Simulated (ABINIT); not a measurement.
# Pb (Lead): phonons and their coupling to the electrons

Aim: phonons of metallic Pb (Lead) and how strongly they couple to the electrons.

Method: DFT LDA, scalar-relativistic, plane waves, PseudoDojo norm-conserving pseudopotentials, in ABINIT 10.8.3.

## 1. The structure

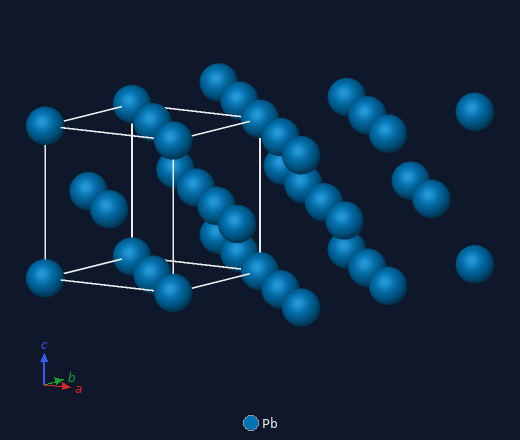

The starting structure, seen from a free direction (lead blue). 2×2×1 cells are drawn. This picture shows the conventional cell, with its axes. Some periodic images of atoms are drawn too.

Structure file:

```cif
data_structure
_symmetry_space_group_name_H-M 'P 1'
_symmetry_Int_Tables_number 1
_cell_length_a 3.5002
_cell_length_b 3.5002
_cell_length_c 3.5002
_cell_angle_alpha 60.000
_cell_angle_beta 60.000
_cell_angle_gamma 60.000
_cell_volume 30.32
loop_
_atom_site_label
_atom_site_type_symbol
_atom_site_fract_x
_atom_site_fract_y
_atom_site_fract_z
_atom_site_occupancy
Pb1 Pb 0.00000 0.00000 0.00000 1
```

## 2. A probe with smearing

A first run with smearing and empty bands tells whether the crystal has a gap, which decides between fixed occupations and smearing later on.

probe.abi

```
# ground state
tolvrs 1.0d-08
prtden 1
prtwf 1

# basis, mesh and filling
ecut 24.0
ngkpt 6 6 6
nshiftk 1
shiftk 0.0 0.0 0.0
istwfk *1
occopt 7
tsmear 0.005
nband 13
nstep 100
diemac 9.0
prtebands 0
prtgsr 0

# cell and atoms
acell 3*1.0 Angstrom
rprim 
    0.0 2.47502 2.47502
    2.47502 0.0 2.47502
    2.47502 2.47502 0.0
ntypat 1
znucl 82
natom 1
typat 1
xred 
    0.0 0.0 0.0
pp_dirpath "./pseudo"
pseudos "Pb.upf"
```

Command:

```bash
> OMP_NUM_THREADS=1 mpirun -n 8 abinit probe.abi > probe.log
```

Numbers of over 12 decimals in the logs are rounded to 6 here.

probe.abo, the main output file:

```text
[banners, grids, parts of the stress and lines that vanish by symmetry left out]
- input  file    -> probe.abi
- output file    -> probe.abo
- root for input  files -> probei
[...]
Symmetries : space group Fm -3 m (#225); Bravais cF (face-center cubic)
[...]
mpw =        1167          nfft =       27000          nkpt =          16
[...]
== DATASET  1 ==================================================================
[...]
cutoff_energies: {ecut:  24.0, pawecutdg:  -1.0, }
[...]
ETOT  1  -70.239437278663    -7.024E+01 6.976E-02 1.059E+00
 ETOT  2  -70.257623265920    -1.819E-02 5.196E-03 2.388E-03
 ETOT  3  -70.257623991524    -7.256E-07 9.256E-04 6.981E-04
 ETOT  4  -70.257624141176    -1.497E-07 6.519E-04 3.717E-05
 ETOT  5  -70.257624154218    -1.304E-08 1.331E-03 2.889E-07
 ETOT  6  -70.257624154277    -5.919E-11 4.691E-04 1.849E-09
 At SCF step    6       vres2   =  1.85E-09 < tolvrs=  1.00E-08 =>converged.
[...]
sigma(1 1)=  6.03733266E-05  sigma(3 2)=  0.00000000E+00
  sigma(2 2)=  6.03733266E-05  sigma(3 1)=  0.00000000E+00
  sigma(3 3)=  6.03733266E-05  sigma(2 1)=  0.00000000E+00
[...]
convergence: {deltae: -5.919E-11, res2:  1.849E-09, residm:  4.691E-04, diffor: null, }
etotal    :  -7.02576242E+01
[...]
sigma(1 1)=  6.03733266E-05  sigma(3 2)=  0.00000000E+00
  sigma(2 2)=  6.03733266E-05  sigma(3 1)=  0.00000000E+00
  sigma(3 3)=  6.03733266E-05  sigma(2 1)=  0.00000000E+00
[...]
- sigma(1 1)=  1.77624459E+00  sigma(3 2)=  0.00000000E+00
- sigma(2 2)=  1.77624459E+00  sigma(3 1)=  0.00000000E+00
- sigma(3 3)=  1.77624459E+00  sigma(2 1)=  0.00000000E+00
[...]
fcart     -0.0000000000E+00 -0.0000000000E+00 -0.0000000000E+00
           strten      6.0373326558E-05  6.0373326558E-05  6.0373326558E-05
================================================================================

[key lines of the parts left out:]
pressure_GPa:  -1.7762E+00
```

Wall time 2.3 s (8 MPI ranks of Arm Neoverse V1, shared host); 17 s of CPU time.

Numbers from this step:

* volume per atom: 30.32 Å³
* pressure: -1.776 GPa
* gap on the k-mesh: 0 eV

No gap opens on this mesh, so smearing is kept; the printed pressure holds the stress of the finite basis too.

## 3. Relaxation

The harmonic expansion needs vanishing forces, and a free crystal bears no stress, so cell and atoms are brought to rest. Stress is more sensitive to the basis than forces are: the last 3 Ha under the cutoff are smoothed with ecutsm, and the cutoff is raised above that of the later runs.

relax.abi

```
# relaxation
ionmov 2
optcell 2
dilatmx 1.08
ntime 40
tolmxf 1.0d-05
tolvrs 1.0d-14
prtwf 0
prtden 0
chksymtnons 0

# basis, mesh and filling
ecut 31.0
ecutsm 3.0
ngkpt 10 10 10
nshiftk 1
shiftk 0.0 0.0 0.0
istwfk *1
occopt 7
tsmear 0.01
nband 13
nstep 100
diemac 1000000.0
prtebands 0
prtgsr 0

# cell and atoms
acell 3*1.0 Angstrom
rprim 
    0.0 2.47502 2.47502
    2.47502 0.0 2.47502
    2.47502 2.47502 0.0
ntypat 1
znucl 82
natom 1
typat 1
xred 
    0.0 0.0 0.0
pp_dirpath "./pseudo"
pseudos "Pb.upf"
```

Command:

```bash
> OMP_NUM_THREADS=1 mpirun -n 8 abinit relax.abi > relax.log
```

relax.abo, the main output file:

```text
[banners, grids, parts of the stress and lines that vanish by symmetry left out]
- input  file    -> relax.abi
- output file    -> relax.abo
- root for input  files -> relaxi
[...]
Symmetries : space group Fm -3 m (#225); Bravais cF (face-center cubic)
[...]
mpw =        2154          nfft =       46656          nkpt =          47
[...]
== DATASET  1 ==================================================================
[...]
cutoff_energies: {ecut:  31.0, pawecutdg:  -1.0, }
[...]
ETOT  1  -70.239693221755    -7.024E+01 1.797E-01 1.901E+00
 ETOT  2  -70.261618171890    -2.192E-02 9.030E-03 4.355E-02
 ETOT  3  -70.261622201086    -4.029E-06 2.414E-03 2.990E-03
 ETOT  4  -70.261622824831    -6.237E-07 5.629E-04 3.827E-04
 ETOT  5  -70.261622874634    -4.980E-08 4.246E-04 1.324E-06
[...]
At SCF step    9       vres2   =  2.60E-15 < tolvrs=  1.00E-14 =>converged.
[...]
sigma(1 1)=  7.17969812E-05  sigma(3 2)=  0.00000000E+00
  sigma(2 2)=  7.17969812E-05  sigma(3 1)=  0.00000000E+00
  sigma(3 3)=  7.17969812E-05  sigma(2 1)=  0.00000000E+00
[...]
convergence: {deltae: -4.931E-12, res2:  2.605E-15, residm:  1.047E-04, diffor: null, }
etotal    :  -7.02616229E+01
[...]
ETOT  1  -70.261553363933    -7.026E+01 5.634E-04 1.412E+00
[...]
At SCF step    9       vres2   =  6.93E-17 < tolvrs=  1.00E-14 =>converged.
[...]
sigma(1 1)=  6.25811879E-05  sigma(3 2)=  0.00000000E+00
  sigma(2 2)=  6.25811879E-05  sigma(3 1)=  0.00000000E+00
  sigma(3 3)=  6.25811879E-05  sigma(2 1)=  0.00000000E+00
[...]
convergence: {deltae: -4.547E-13, res2:  6.934E-17, residm:  4.185E-05, diffor: null, }
etotal    :  -7.02617116E+01
[...]
ETOT  1  -70.255842708528    -7.026E+01 2.738E-01 5.647E+01
[...]
At SCF step    9       vres2   =  1.33E-15 < tolvrs=  1.00E-14 =>converged.
[...]
sigma(1 1)= -5.82299705E-06  sigma(3 2)=  0.00000000E+00
  sigma(2 2)= -5.82299705E-06  sigma(3 1)=  0.00000000E+00
  sigma(3 3)= -5.82299705E-06  sigma(2 1)=  0.00000000E+00
[...]
convergence: {deltae:  1.293E-12, res2:  1.332E-15, residm:  1.241E-04, diffor: null, }
etotal    :  -7.02619623E+01
[...]
ETOT  1  -70.261920688812    -7.026E+01 2.457E-05 3.937E-01
[...]
At SCF step    9       vres2   =  1.26E-17 < tolvrs=  1.00E-14 =>converged.
[...]
sigma(1 1)=  3.99465852E-07  sigma(3 2)=  0.00000000E+00
  sigma(2 2)=  3.99465852E-07  sigma(3 1)=  0.00000000E+00
  sigma(3 3)=  3.99465852E-07  sigma(2 1)=  0.00000000E+00
[...]
convergence: {deltae: -3.695E-13, res2:  1.257E-17, residm:  1.068E-05, diffor: null, }
etotal    :  -7.02619641E+01
[...]
ETOT  1  -70.261963919589    -7.026E+01 9.030E-04 1.628E-03
[...]
ETOT  7  -70.261964098805     3.553E-13 1.150E-05 1.496E-14
 ETOT  8  -70.261964098805    -7.105E-14 1.197E-04 3.928E-17
 At SCF step    8       vres2   =  3.93E-17 < tolvrs=  1.00E-14 =>converged.
[...]
sigma(1 1)=  2.26031835E-09  sigma(3 2)=  0.00000000E+00
  sigma(2 2)=  2.26031835E-09  sigma(3 1)=  0.00000000E+00
  sigma(3 3)=  2.26031834E-09  sigma(2 1)=  0.00000000E+00
[...]
convergence: {deltae: -7.105E-14, res2:  3.928E-17, residm:  1.197E-04, diffor: null, }
etotal    :  -7.02619641E+01
[...]
At Broyd/MD step   5, gradients are converged :
[...]
sigma(1 1)=  2.26031835E-09  sigma(3 2)=  0.00000000E+00
  sigma(2 2)=  2.26031835E-09  sigma(3 1)=  0.00000000E+00
  sigma(3 3)=  2.26031834E-09  sigma(2 1)=  0.00000000E+00
[...]
- sigma(1 1)=  6.65008617E-05  sigma(3 2)=  0.00000000E+00
- sigma(2 2)=  6.65008618E-05  sigma(3 1)=  0.00000000E+00
- sigma(3 3)=  6.65008615E-05  sigma(2 1)=  0.00000000E+00
[...]
fcart     -0.0000000000E+00 -0.0000000000E+00 -0.0000000000E+00
           strten      2.2603183457E-09  2.2603183492E-09  2.2603183387E-09
================================================================================

[key lines of the parts left out:]
pressure_GPa:  -6.6501E-05
Total energy (etotal) [Ha]= -7.02619640988052E+01
```

Elapsed: 24 s, on 8 MPI ranks.

Relaxation path:

```csv
step,energy less that of the first step (eV),largest force (eV/Å),volume (Å³)
1,0.0000,0.0000,30.32
2,-0.0024,0.0000,30.13
3,-0.0092,0.0000,28.88
4,-0.0093,0.0000,28.98
5,-0.0093,0.0000,28.98
```

```csv
"conventional cell, symmetrised",before,after,change
a (Å),4.950,4.876,-1.5 %
b (Å),4.950,4.876,-1.5 %
c (Å),4.950,4.876,-1.5 %
volume (Å³/atom),30.32,28.98,-4.4 %
```

The relaxed structure:

```cif
data_structure
_symmetry_space_group_name_H-M 'P 1'
_symmetry_Int_Tables_number 1
_cell_length_a 3.4477
_cell_length_b 3.4477
_cell_length_c 3.4477
_cell_angle_alpha 60.000
_cell_angle_beta 60.000
_cell_angle_gamma 60.000
_cell_volume 28.98
loop_
_atom_site_label
_atom_site_type_symbol
_atom_site_fract_x
_atom_site_fract_y
_atom_site_fract_z
_atom_site_occupancy
Pb1 Pb 0.00000 0.00000 0.00000 1
```

Read from the output:

| Quantity | Value |
| --- | --- |
| volume per atom | 28.98 Å³ |
| pressure | -6.65e-5 GPa |

The volume changes by -4.4 % in this run and stands -4.4 % from the first cell.

## 4. Self-consistent run for the response

The response is built on these wavefunctions, so the potential is converged far more tightly than an energy would need. Smearing stays on, as the first look found no gap above 0.3 eV.

gs.abi

```
# ground state
tolvrs 1.0d-16
prtden 1
prtwf 1

# basis, mesh and filling
ecut 24.0
ngkpt 12 12 12
nshiftk 1
shiftk 0.0 0.0 0.0
istwfk *1
occopt 7
tsmear 0.01
nband 13
nstep 100
diemac 1000000.0
prtebands 0
prtgsr 0

# cell and atoms
acell 3*1.0 Angstrom
rprim 
    0.0 2.437870892 2.437870892
    2.437870892 0.0 2.437870892
    2.437870892 2.437870892 0.0
ntypat 1
znucl 82
natom 1
typat 1
xred 
    0.0 0.0 0.0
pp_dirpath "./pseudo"
pseudos "Pb.upf"
```

Command:

```bash
> OMP_NUM_THREADS=1 mpirun -n 8 abinit gs.abi > gs.log
```

gs.abo, the main output file:

```text
[banners, grids, parts of the stress and lines that vanish by symmetry left out]
- input  file    -> gs.abi
- output file    -> gs.abo
- root for input  files -> gsi
[...]
Symmetries : space group Fm -3 m (#225); Bravais cF (face-center cubic)
[...]
mpw =        1113          nfft =       27000          nkpt =          72
[...]
== DATASET  1 ==================================================================
[...]
cutoff_energies: {ecut:  24.0, pawecutdg:  -1.0, }
[...]
ETOT  1  -70.242531636817    -7.024E+01 7.675E-02 1.580E+00
 ETOT  2  -70.261439896913    -1.891E-02 7.167E-03 1.371E-02
 ETOT  3  -70.261445098798    -5.202E-06 4.172E-03 1.909E-03
 ETOT  4  -70.261445540945    -4.421E-07 5.693E-03 3.227E-05
 ETOT  5  -70.261445552008    -1.106E-08 2.826E-03 3.849E-07
 ETOT  6  -70.261445552075    -6.671E-11 1.011E-03 1.014E-08
 ETOT  7  -70.261445552077    -2.260E-12 4.451E-04 6.921E-11
 ETOT  8  -70.261445552078    -1.066E-12 3.167E-04 1.896E-13
 ETOT  9  -70.261445552078     2.700E-13 1.319E-04 4.536E-17
 At SCF step    9       vres2   =  4.54E-17 < tolvrs=  1.00E-16 =>converged.
[...]
sigma(1 1)=  1.27524144E-05  sigma(3 2)=  0.00000000E+00
  sigma(2 2)=  1.27524144E-05  sigma(3 1)=  0.00000000E+00
  sigma(3 3)=  1.27524144E-05  sigma(2 1)=  0.00000000E+00
[...]
convergence: {deltae:  2.700E-13, res2:  4.536E-17, residm:  1.319E-04, diffor: null, }
etotal    :  -7.02614456E+01
[...]
sigma(1 1)=  1.27524144E-05  sigma(3 2)=  0.00000000E+00
  sigma(2 2)=  1.27524144E-05  sigma(3 1)=  0.00000000E+00
  sigma(3 3)=  1.27524144E-05  sigma(2 1)=  0.00000000E+00
[...]
- sigma(1 1)=  3.75188985E-01  sigma(3 2)=  0.00000000E+00
- sigma(2 2)=  3.75188985E-01  sigma(3 1)=  0.00000000E+00
- sigma(3 3)=  3.75188985E-01  sigma(2 1)=  0.00000000E+00
[...]
fcart     -0.0000000000E+00 -0.0000000000E+00 -0.0000000000E+00
           strten      1.2752414407E-05  1.2752414407E-05  1.2752414407E-05
================================================================================

[key lines of the parts left out:]
pressure_GPa:  -3.7519E-01
```

Run time: 5.9 s. Hardware: 8 MPI ranks.

This step gave:

* pressure: -0.3752 GPa

The cell stands at -0.38 GPa: the relaxation ran with a smoothed and higher cutoff and on another k mesh.

(Part 1 of 5 ends here.)

[Host names and launcher messages were left out of these logs when they were recorded.]

[Logs are printed without paths, hosts, clocks, repeated set-up lines and the standing remarks that a program may print on its own settings, such as how far it seeks lower states.]

[Hosts, paths, dates, database ids (printed as entryN), source tags and the programs' standing remarks are cut or masked in the printed files.]
